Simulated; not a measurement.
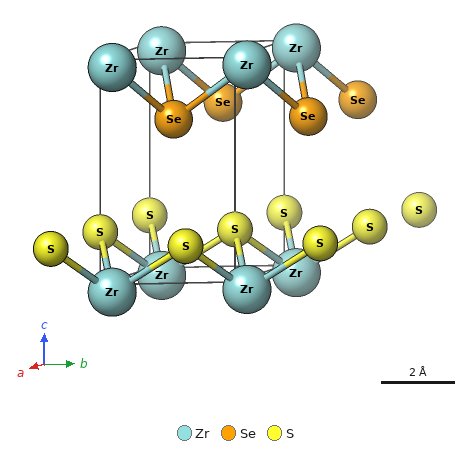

Fig. 1: The input geometry (ball-and-stick view of the cell of the calculation, repeated 2 × 2 × 1, seen slightly off an axis).

Single-point calculation of ZrSeS

ZrSeS (P3m1, 3 atoms in the cell), computed with DFT PBE, scalar-relativistic, plane waves, PAW, no spin polarisation.

The structure derives from a Materials Project entry. It belongs to a series of runs on one base structure; here: input drawn at random.

Input:
```yaml
crystal:
  lattice:
    - [3.7500238339, 0.0, 0.0]
    - [-1.8750119169, 3.2476159049, 0.0]
    - [0.0, 0.0, 6.2348208942]
  atoms:
    - { symbol: Zr, position: [0.6666666667, 0.3333333333, 0.01250955] }
    - { symbol: Se, position: [0.3333333333, 0.6666666667, 0.75337843] }
    - { symbol: S, position: [0.0, 0.0, 0.23411203] }
basis:
  ecutwfc: 420
kpoints:
  mp_grid: { kspacing: 0.86 }
  band_path: { path: [[0, 0, 0], [0.5, 0, 0], [0.5, 0.5, 0.5]], npoints: 4 }
hamiltonian:
  xc: pbe
scf:
  occupations: { method: gaussian, width: 0.1 }
  mixing: { beta: 0.91, ndim: 12, preconditioner: local_kerker }
  initial_density: { chi_scale: 0, normalization: atom }
  self_checks: high
  max_iter: 50
output:
  forces: true
  stress: true
  eigenvalues: true
```

Run as:
```bash
dft run input.yaml --threads 1 --pin off --max-ram 1331MiB --backend cpu --events-out ev --progress --plain --runs-dir out
```

The program's output:
```
Engine: dft, x86_64-unknown-linux-gnu
Pseudopotentials: kind: paw
Pseudopotential: Zr, paw, valence charge 12, recommended cutoff 420 eV (normal), Zr.paw
Pseudopotential: Se, paw, valence charge 16, recommended cutoff 420 eV (normal), Se.paw
Pseudopotential: S, paw, valence charge 6, recommended cutoff 420 eV (normal), S.paw
Functional definition: PBE
  parameter kappa = 0.804
  parameter beta = 0.06672455060314922
  exchange = pbe_x(kappa = kappa, mu = beta*pi^2/3)
  correlation = pbe_c(beta = beta)
Crystal: 3 atoms, lattice volume = 75.932 Å³
Basis set: ecut = 420 eV, 1521 PW (Γ), exchange–correlation on 54×54×90 points (8 copies of the dense FFT grid, shifted against one another)
Bands: 21, of which v1, the nominal top of the filled ones, is band 17 counted from 1 (16 counted from 0)
Symmetry: 6 space group operations
Space group: P3m1 (ITA 156), of the structure as read, at distance tolerance 4.2e-5 Å
k-points: 6 of 18 (time reversal used)
Non-local potential: Zr, projectors of the file, l = 0: 3, l = 1: 2, l = 2: 2, l = 3: 2
Non-local potential: Se, projectors of the file, l = 0: 2, l = 1: 2, l = 2: 3, l = 3: 1
Non-local potential: S, projectors of the file, l = 0: 2, l = 1: 2, l = 2: 2
PAW form: soft (Blöchl's): semilocal exchange-correlation on the pseudo side does not see the compensation charge
PAW one-centre angular grid: Zr, 590 points (default); XC on 64 Gauss nodes
PAW one-centre angular grid: Se, 590 points (default); XC on 64 Gauss nodes
PAW one-centre angular grid: S, 110 points (default); XC on 64 Gauss nodes
Initial density: superposition of atomic densities (neutral atoms: chi_scale 0, normalization atom)
Initial wavefunctions: pseudopotential atomic-orbital guess
Functional: x = pbe(κ = 0.804, μ = 0.2195149727645171), c = pbe(β = 0.06672455060314922)
SCF iter   1: F=—  HF=-10559.860477 eV  |F-HF|=—  |Δ(HF+E_count)|=         —  Δρ=4.59e-2  dr2=2.57e0  ethr=3.10e-3  ⟨swp⟩=5.0  Hψ=565  notcnv=0
SCF iter   2: F=—  HF=-10559.170471 eV  |F-HF|=—  |Δ(HF+E_count)|=   6.90e-1  Δρ=1.42e-2  dr2=1.77e-1  ethr=3.10e-3  ⟨swp⟩=3.2  Hψ=280  notcnv=0
SCF iter   3: F=—  HF=-10559.154361 eV  |F-HF|=—  |Δ(HF+E_count)|=   1.61e-2  Δρ=5.86e-3  dr2=5.43e-2  ethr=5.22e-4  ⟨swp⟩=2.0  Hψ=246  notcnv=0
SCF iter   4: F=—  HF=-10559.142095 eV  |F-HF|=—  |Δ(HF+E_count)|=   1.23e-2  Δρ=2.18e-3  dr2=6.47e-3  ethr=1.60e-4  ⟨swp⟩=2.0  Hψ=238  notcnv=0
SCF iter   5: F=—  HF=-10559.141286 eV  |F-HF|=—  |Δ(HF+E_count)|=   8.09e-4  Δρ=5.14e-4  dr2=2.93e-4  ethr=1.90e-5  ⟨swp⟩=2.5  Hψ=174  notcnv=0
SCF iter   6: F=—  HF=-10559.141188 eV  |F-HF|=—  |Δ(HF+E_count)|=   9.85e-5  Δρ=1.15e-4  dr2=1.08e-5  ethr=8.63e-7  ⟨swp⟩=2.0  Hψ=222  notcnv=0
SCF iter   7: F=—  HF=-10559.141131 eV  |F-HF|=—  |Δ(HF+E_count)|=   5.70e-5  Δρ=2.29e-5  dr2=5.32e-7  ethr=3.18e-8  ⟨swp⟩=2.0  Hψ=172  notcnv=0
SCF iter   8: F=-10559.141131 eV  HF=-10559.141131 eV  |F-HF|=5.23e-9  |Δ(HF+E_count)|=   1.19e-7  Δρ=3.30e-6  dr2=9.38e-9  ethr=2.94e-10  ⟨swp⟩=5.8  Hψ=562  notcnv=0
SCF 1 converged in 8 iterations: F = -10559.141131 eV  dr2 = 9.38e-9
  greatest PAW one-centre occupation: 1.000 electrons in one spin orbital (limit 2), on the Se atom at site 1 (counted from 0), in its partial waves of l = 2
```

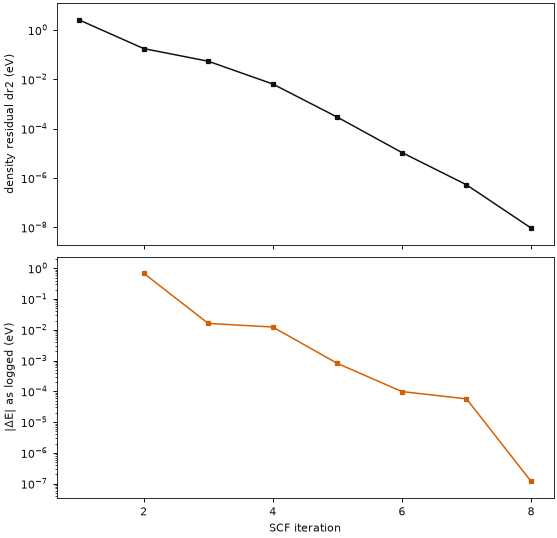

Fig. 2: Convergence of the self-consistent field: density residual dr2 and size of the energy change against the SCF iteration. The residual falls at every step.

```
NSCF: frozen V_eff on 9 k-points
SCF converged after 8 iterations
Free energy (F): -10559.141131 eV
Harris-Foulkes:  -10559.141131 eV  (|F-HF|=5.23e-9)
Internal energy: -10559.141131 eV  (E = F + TS)
E sigma→0 (E₀):  -10559.141131 eV
Fermi energy:    7.827891 eV
--- Per-component energies (eV) ---
  E_band       = -552.437589
  E_kinetic    = 558.589827
  E_local      = -4016.439707  (includes V_loc(G=0)·N_el)
  E_nonlocal   = -490.095412
  E_hartree    = 1818.871623
  E_xc         = -363.997527
  E_vxc        = -377.733281  (∫ρ·V_xc dr)
  E_paw        = -5464.404379  (= ΣΔE_a)
  E_vpaw       = 135.500392  (= ΣTr[D̂ρ^β])
  E_aug_tail   = -0.000560  (compensation charges beyond the density's cutoff)
  E_ewald      = -2601.664997
  E_smearing   = -0.000000  (= −TS)
  E_closure    = -0.000000  (closes the sum)
  Σ components = -10559.141131   (vs F -10559.141131, Δ=0.00e0)
--- Forces (eV/Å), atoms counted from 1 ---
  atom   1  Zr     0.00000000    -0.00000000     0.00742064
  atom   2  Se     0.00000000     0.00000000     0.05529055
  atom   3  S      0.00000000    -0.00000000    -0.06272547
  max |Σ_I F_I| component: 1.43e-5 eV/Å
--- Stress (GPa, compression-positive) ---
        1.671292      -0.000000      -0.000000
       -0.000000       1.671292       0.000000
       -0.000000       0.000000       0.477185
  P = ⅓ Tr σ = 1.2733 GPa (12.733 kbar)
--- Band table (eV; the first three rows and the last of 6) ---
  k-point 0: bands = ["-41.9931", "-39.0319", "-39.0316", "-39.0316", "-39.0148", "-39.0148", "-20.0603", "-19.8995", "-19.8995", "-5.4707", "-4.2197", "2.9747", "4.5020", "4.5020", "7.2107", "7.4356", "7.4356", "8.6116", "8.6116", "9.3059", "12.0004"]
  k-point 1: bands = ["-41.9931", "-39.0319", "-39.0316", "-39.0316", "-39.0148", "-39.0148", "-20.0605", "-19.8995", "-19.8995", "-5.2884", "-4.4885", "3.8294", "4.5261", "4.5261", "5.6339", "7.3350", "7.3350", "8.5914", "8.5914", "9.6324", "12.2791"]
  k-point 2: bands = ["-41.9833", "-39.0317", "-39.0316", "-39.0311", "-39.0147", "-39.0142", "-20.0567", "-20.0238", "-19.9332", "-4.7131", "-4.2774", "3.5477", "4.3022", "4.4819", "4.7657", "6.3045", "6.3213", "8.3424", "9.9464", "10.2270", "12.2090"]
  k-point 5: bands = ["-41.9784", "-39.0318", "-39.0314", "-39.0307", "-39.0143", "-39.0142", "-20.0452", "-20.0373", "-20.0081", "-4.3911", "-4.1743", "3.6964", "3.9528", "4.1177", "5.3214", "5.4361", "5.5163", "9.2869", "9.7609", "9.9577", "12.2011"]
```

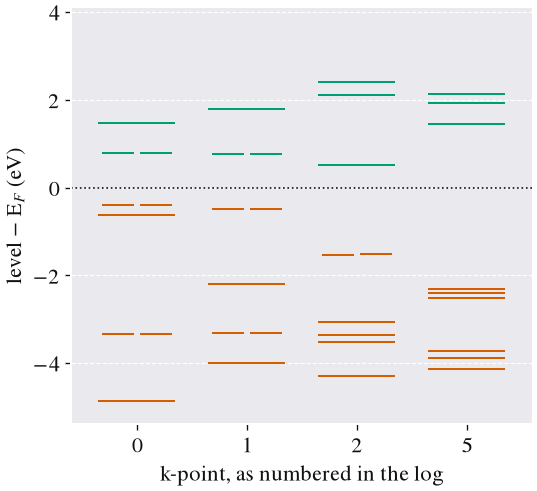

Fig. 3: Kohn–Sham levels near the Fermi level (dotted) at the few k-points that the log prints; levels within 0.02 eV of each other stand side by side. Among these points the highest filled and lowest empty levels are 0.91 eV apart; the gap on the full mesh, 0.80 eV, has an edge at a point that isn't printed.

Key numbers:

```json
{"quantity": "outcome", "value": "converged"}
{"quantity": "space group (tolerance 0.01 Å)", "value": "P3m1 (156)"}
{"quantity": "electrons treated", "value": "34"}
{"quantity": "free energy", "value": "−10559.1411 eV"}
{"quantity": "Fermi energy", "value": "7.828 eV"}
{"quantity": "gap on the k-point mesh", "value": "0.80 eV"}
{"quantity": "gap on the band path", "value": "0.60 eV"}
{"quantity": "pressure", "value": "1.27 GPa"}
{"quantity": "largest force (length of the vector)", "value": "0.063 eV/Å"}
{"quantity": "hardware", "value": "1 thread of an x86-64 CPU, shared host"}
{"quantity": "wall time", "value": "5.7 s"}
{"quantity": "peak memory", "value": "0.33 GiB"}
```
